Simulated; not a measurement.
# C₂H₆AlNS: single points with varied inputs

Aim: run C₂H₆AlNS under a spread of inputs, and see what each costs and gives.

Program: an electronic-structure code, Gaussian basis. Level of theory: the settings change from run to run. These are calculated values, not measurements.

### 1 The geometry

The structure was relaxed beforehand with PBE0-D4 in a triple-zeta def2 set.

11 atoms, charge 0, spin multiplicity 1.

Atoms are counted from 1 here; the program's logs count them from 0.

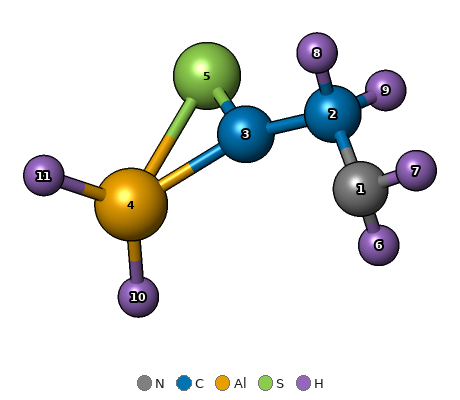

The structure; nitrogen grey, carbon blue, aluminium amber, sulfur green, hydrogen purple; atoms are numbered from 1 in the order of the file.

### 2 B2PLYP/x2c-TZVPPall

in.yaml

```yaml
crystal:
  periodic: [false, false, false]
  atoms:
    - {symbol: N, position_ang: [-0.736220, 1.643330, -0.084288]}
    - {symbol: C, position_ang: [-0.834688, 0.422169, 0.686459]}
    - {symbol: C, position_ang: [0.103037, -0.615364, 0.215776]}
    - {symbol: Al, position_ang: [1.681323, -1.202159, -0.788727]}
    - {symbol: S, position_ang: [0.031013, -2.206707, 0.629610]}
    - {symbol: H, position_ang: [-1.057513, 1.494955, -1.032403]}
    - {symbol: H, position_ang: [-1.310544, 2.370741, 0.321002]}
    - {symbol: H, position_ang: [-0.524729, 0.636580, 1.720175]}
    - {symbol: H, position_ang: [-1.846976, -0.008333, 0.767187]}
    - {symbol: H, position_ang: [1.465855, -1.539242, -2.321320]}
    - {symbol: H, position_ang: [3.094942, -1.052971, -0.092969]}
basis:
  gaussian: {orbitals: x2c-TZVPPall}
hamiltonian: {xc: {name: B2PLYP}}
output: {forces: true}
```

Run with:

```sh
$ dft run in.yaml --threads 4 --pin off --events-out ev --progress --plain --max-ram 10444MiB
```

What it wrote, cut to the lines that bear on the results:

```text
Functional definition: B2PLYP
  name "B2PLYP"
  cite "Grimme, J. Chem. Phys. 124, 034108 (2006) doi:10.1063/1.2148954"
  cite "Becke, Phys. Rev. A 38, 3098 (1988) doi:10.1103/PhysRevA.38.3098"
  cite "Lee, Yang & Parr, Phys. Rev. B 37, 785 (1988) doi:10.1103/PhysRevB.37.785"
[...]
1535 factors; integrals over basis functions are off by at most 1.5e-3 eV
[...]
mean field -21121.34863118 eV, -776.1952456317 hartree, gradient 3.8e-6 eV, S^2 0.000000; 0 other end points of the search recorded, 0 dependent functions left out
13 core orbitals not correlated: weight in the atoms' cores, before any rotation towards them, 1.000 or more for the frozen orbitals, at most 0.000 for the correlated occupied ones
reference -21121.34882462 eV, -776.1952527405 hartree; 14, 14 occupied and 234, 234 virtual orbitals, 1535 factors
second order -26.52224490 eV of doubles, -0.00000000 eV of singles
[...]
Total energy: -21128.50983074 eV, -776.4584148615 hartree
Relativity: scalar
Atom 0 at    -0.736220     1.643330    -0.084288 Å, force     0.004658     0.237651    -0.165660 eV/Å
Atom 1 at    -0.834688     0.422169     0.686459 Å, force    -0.237715    -0.138345     0.428258 eV/Å
Atom 2 at     0.103037    -0.615364     0.215776 Å, force     0.173101     0.091541    -0.189911 eV/Å
Atom 3 at     1.681323    -1.202159    -0.788727 Å, force     0.204981     0.060047    -0.157225 eV/Å
Atom 4 at     0.031013    -2.206707     0.629610 Å, force    -0.126152    -0.323604     0.161406 eV/Å
Atom 5 at    -1.057513     1.494955    -1.032403 Å, force    -0.005255     0.030195     0.047273 eV/Å
Atom 6 at    -1.310544     2.370741     0.321002 Å, force     0.013852    -0.029670    -0.039967 eV/Å
Atom 7 at    -0.524729     0.636580     1.720175 Å, force    -0.047498     0.014332    -0.114555 eV/Å
Atom 8 at    -1.846976    -0.008333     0.767187 Å, force     0.100665     0.058706    -0.028476 eV/Å
Atom 9 at     1.465855    -1.539242    -2.321320 Å, force     0.040036     0.022800     0.139029 eV/Å
Atom 10 at     3.094942    -1.052971    -0.092969 Å, force    -0.120674    -0.023652    -0.080173 eV/Å
Dipole moment:    -0.600142     0.277480     0.198095 e Å
```

It took 12 s on 4 threads of Intel Xeon 6975P-C, shared host; peak memory 0.88 GiB.

Largest force 0.509 eV/Å, dipole 3.32 D.

### 3 r2SCAN50/cc-pVTZ

Set apart from the defaults: multiplicity 3, D3(BJ) with three-body dispersion.

Changes to in.yaml since step 2:

```diff
@@ -15,4 +15,5 @@
 basis:
-  gaussian: {orbitals: x2c-TZVPPall}
-hamiltonian: {xc: {name: B2PLYP}}
+  gaussian: {orbitals: cc-pVTZ}
+magnetization: {spin_polarized: true, initial_magnetization: 2}
+hamiltonian: {xc: {name: r2SCAN50}, dispersion: d3bjatm}
 output: {forces: true}
```

The command is unchanged.

What it wrote, cut to the lines that bear on the results:

```text
Functional definition: r2SCAN50
  name "r2SCAN50"
  cite "Bursch, Neugebauer, Ehlert & Grimme, J. Chem. Phys. 156, 134105 (2022) doi:10.1063/5.0086040"
  cite "Furness, Kaplan, Ning, Perdew & Sun, J. Phys. Chem. Lett. 11, 8208 (2020) doi:10.1021/acs.jpclett.0c02405"
  cite "Furness, Kaplan, Ning, Perdew & Sun, J. Phys. Chem. Lett. 11, 9248 (2020) doi:10.1021/acs.jpclett.0c03077"
  parent r2scan
[...]
1595 factors; their error is unknown
[...]
mean field -21088.60727644 eV, -774.9920230378 hartree, gradient 6.2e-5 eV, S^2 2.025129; 2 other end points of the search recorded, 0 dependent functions left out
[...]
reference -21088.60728691 eV, -774.9920234225 hartree; 28, 26 occupied and 214, 216 virtual orbitals, 1595 factors
Total energy: -21088.70484111 eV, -774.9956084732 hartree
Atom 0 at    -0.736220     1.643330    -0.084288 Å, force    -0.410119     0.034409    -0.101208 eV/Å
Atom 1 at    -0.834688     0.422169     0.686459 Å, force     0.364838     0.859962     0.331475 eV/Å
Atom 2 at     0.103037    -0.615364     0.215776 Å, force    -1.607719    -0.114401     0.697449 eV/Å
Atom 3 at     1.681323    -1.202159    -0.788727 Å, force     0.859672    -0.231282    -0.544683 eV/Å
Atom 4 at     0.031013    -2.206707     0.629610 Å, force     0.361526    -0.625451    -0.080372 eV/Å
Atom 5 at    -1.057513     1.494955    -1.032403 Å, force     0.082269     0.037919     0.463397 eV/Å
Atom 6 at    -1.310544     2.370741     0.321002 Å, force     0.280873    -0.357386    -0.198407 eV/Å
Atom 7 at    -0.524729     0.636580     1.720175 Å, force    -0.257045     0.174062    -0.314005 eV/Å
Atom 8 at    -1.846976    -0.008333     0.767187 Å, force     0.391035     0.079661    -0.272242 eV/Å
Atom 9 at     1.465855    -1.539242    -2.321320 Å, force     0.073136     0.107003     0.155104 eV/Å
Atom 10 at     3.094942    -1.052971    -0.092969 Å, force    -0.138467     0.035502    -0.136508 eV/Å
Dipole moment:    -0.450421     0.281449     0.071942 e Å
```

Run time: 11 s. Hardware: 4 threads of Intel Xeon 6975P-C, shared host; peak memory 0.98 GiB.

Largest force 1.756 eV/Å, dipole 2.57 D, ⟨S²⟩ 2.025.

### 4 r2SCANh/6-31G

Set apart from the defaults: the search for lower states set to off.

Changes to in.yaml since step 3:

```diff
@@ -15,5 +15,4 @@
 basis:
-  gaussian: {orbitals: cc-pVTZ}
-magnetization: {spin_polarized: true, initial_magnetization: 2}
-hamiltonian: {xc: {name: r2SCAN50}, dispersion: d3bjatm}
-output: {forces: true}
+  gaussian: {orbitals: 6-31G}
+hamiltonian: {xc: {name: r2SCANh}}
+scf: {lower_state_search: off}
```

Same command.

What it wrote, cut to the lines that bear on the results:

```text
Functional definition: r2SCANh
  name "r2SCANh"
  cite "Bursch, Neugebauer, Ehlert & Grimme, J. Chem. Phys. 156, 134105 (2022) doi:10.1063/5.0086040"
  cite "Furness, Kaplan, Ning, Perdew & Sun, J. Phys. Chem. Lett. 11, 8208 (2020) doi:10.1021/acs.jpclett.0c02405"
  cite "Furness, Kaplan, Ning, Perdew & Sun, J. Phys. Chem. Lett. 11, 9248 (2020) doi:10.1021/acs.jpclett.0c03077"
  parent r2scan
[...]
856 factors; integrals over basis functions are off by at most 2.2e-4 eV
[...]
mean field -21085.48497718 eV, -774.8772806562 hartree, gradient 5.7e-6 eV, S^2 0.000000; 0 other end points of the search recorded, 0 dependent functions left out
reference -21085.48498931 eV, -774.8772811020 hartree; 27, 27 occupied and 38, 38 virtual orbitals, 856 factors
Total energy: -21085.48498931 eV, -774.8772811020 hartree
Checks for a lower state left out: stability, starts, cluster_reference, orbital_swaps, neighbouring_geometries, increment
```

It took 0.7 s on 4 threads of Intel Xeon 6975P-C, shared host.

### 5 PBE0/aug-cc-pVTZ

Set apart from the defaults: a grid of angular degree 11, D4 dispersion.

Changes to in.yaml since step 4:

```diff
@@ -15,4 +15,4 @@
 basis:
-  gaussian: {orbitals: 6-31G}
-hamiltonian: {xc: {name: r2SCANh}}
-scf: {lower_state_search: off}
+  gaussian: {orbitals: aug-cc-pVTZ, final_grid: {core_spheres: 5, valence_spheres: 4, degree: 11}}
+hamiltonian: {xc: {name: PBE0}, dispersion: d4}
+output: {forces: true}
```

Same command.

What it wrote, cut to the lines that bear on the results:

```text
Functional definition: PBE0
  name "PBE0"
  cite "Adamo & Barone, J. Chem. Phys. 110, 6158 (1999) doi:10.1063/1.478522"
  cite "Perdew, Burke & Ernzerhof, Phys. Rev. Lett. 77, 3865 (1996) doi:10.1103/PhysRevLett.77.3865"
  parent pbe
[...]
1698 factors; their error is unknown
[...]
mean field -21084.01851463 eV, -774.8233891517 hartree, gradient 7.0e-5 eV, S^2 0.000000; 0 other end points of the search recorded, 0 dependent functions left out
[...]
reference -21084.01858104 eV, -774.8233915920 hartree; 27, 27 occupied and 349, 349 virtual orbitals, 1698 factors
Total energy: -21084.23664544 eV, -774.8314053110 hartree
Atom 0 at    -0.736220     1.643330    -0.084288 Å, force    -0.090831     0.127382    -0.036255 eV/Å
Atom 1 at    -0.834688     0.422169     0.686459 Å, force     0.059571    -0.024288    -0.031933 eV/Å
Atom 2 at     0.103037    -0.615364     0.215776 Å, force     0.009016     0.224204    -0.133066 eV/Å
Atom 3 at     1.681323    -1.202159    -0.788727 Å, force     0.006821     0.043697     0.017664 eV/Å
Atom 4 at     0.031013    -2.206707     0.629610 Å, force    -0.041558    -0.261756     0.138422 eV/Å
Atom 5 at    -1.057513     1.494955    -1.032403 Å, force     0.015737     0.034244     0.031374 eV/Å
Atom 6 at    -1.310544     2.370741     0.321002 Å, force     0.065044    -0.101557    -0.014094 eV/Å
Atom 7 at    -0.524729     0.636580     1.720175 Å, force    -0.034844    -0.047886     0.003188 eV/Å
Atom 8 at    -1.846976    -0.008333     0.767187 Å, force     0.001996     0.014103     0.032226 eV/Å
Atom 9 at     1.465855    -1.539242    -2.321320 Å, force    -0.020031    -0.014658    -0.021200 eV/Å
Atom 10 at     3.094942    -1.052971    -0.092969 Å, force     0.029079     0.006516     0.013675 eV/Å
Dipole moment:    -0.592012     0.312013     0.191084 e Å
```

Run time: 6.5 s. Hardware: 4 threads of Intel Xeon 6975P-C, shared host; peak memory 1.8 GiB.

Largest force 0.299 eV/Å, dipole 3.34 D.

### 6 B2GP-PLYP/pcseg-2

Changes to in.yaml since step 5:

```diff
@@ -15,4 +15,4 @@
 basis:
-  gaussian: {orbitals: aug-cc-pVTZ, final_grid: {core_spheres: 5, valence_spheres: 4, degree: 11}}
-hamiltonian: {xc: {name: PBE0}, dispersion: d4}
+  gaussian: {orbitals: pcseg-2}
+hamiltonian: {xc: {name: B2GP-PLYP}}
 output: {forces: true}
```

Launched as before.

What it wrote, cut to the lines that bear on the results:

```text
Functional definition: B2GP-PLYP
  name "B2GP-PLYP"
  cite "Karton, Tarnopolsky, Lamère, Schatz & Martin, J. Phys. Chem. A 112, 12868 (2008) doi:10.1021/jp801805p"
  cite "Becke, Phys. Rev. A 38, 3098 (1988) doi:10.1103/PhysRevA.38.3098"
  cite "Lee, Yang & Parr, Phys. Rev. B 37, 785 (1988) doi:10.1103/PhysRevB.37.785"
[...]
1460 factors; integrals over basis functions are off by at most 9.4e-4 eV
[...]
mean field -21073.29327421 eV, -774.4292438359 hartree, gradient 2.7e-6 eV, S^2 0.000000; 0 other end points of the search recorded, 0 dependent functions left out
13 core orbitals not correlated: weight in the atoms' cores, before any rotation towards them, 1.000 or more for the frozen orbitals, at most 0.000 for the correlated occupied ones
reference -21073.29342220 eV, -774.4292492746 hartree; 14, 14 occupied and 215, 215 virtual orbitals, 1460 factors
[...]
Atom 1 at    -0.834688     0.422169     0.686459 Å, force    -0.227478    -0.120899     0.470782 eV/Å
Atom 2 at     0.103037    -0.615364     0.215776 Å, force     0.146379    -0.030070    -0.163341 eV/Å
Atom 3 at     1.681323    -1.202159    -0.788727 Å, force     0.134277     0.051730    -0.097673 eV/Å
Atom 4 at     0.031013    -2.206707     0.629610 Å, force    -0.054673    -0.121550     0.065709 eV/Å
Atom 5 at    -1.057513     1.494955    -1.032403 Å, force     0.050747     0.046994     0.148952 eV/Å
Atom 6 at    -1.310544     2.370741     0.321002 Å, force     0.093077    -0.108129    -0.078473 eV/Å
Atom 7 at    -0.524729     0.636580     1.720175 Å, force    -0.066570    -0.000273    -0.205957 eV/Å
Atom 8 at    -1.846976    -0.008333     0.767187 Å, force     0.193344     0.100881    -0.052300 eV/Å
Atom 9 at     1.465855    -1.539242    -2.321320 Å, force     0.045760     0.024784     0.183179 eV/Å
Atom 10 at     3.094942    -1.052971    -0.092969 Å, force    -0.160763    -0.035675    -0.098625 eV/Å
Dipole moment:    -0.581448     0.271589     0.180774 e Å
```

Wall time 10 s (4 threads of Intel Xeon 6975P-C, shared host); peak memory 0.8 GiB.

Largest force 0.537 eV/Å, dipole 3.20 D.

[end of part 1 of 2]
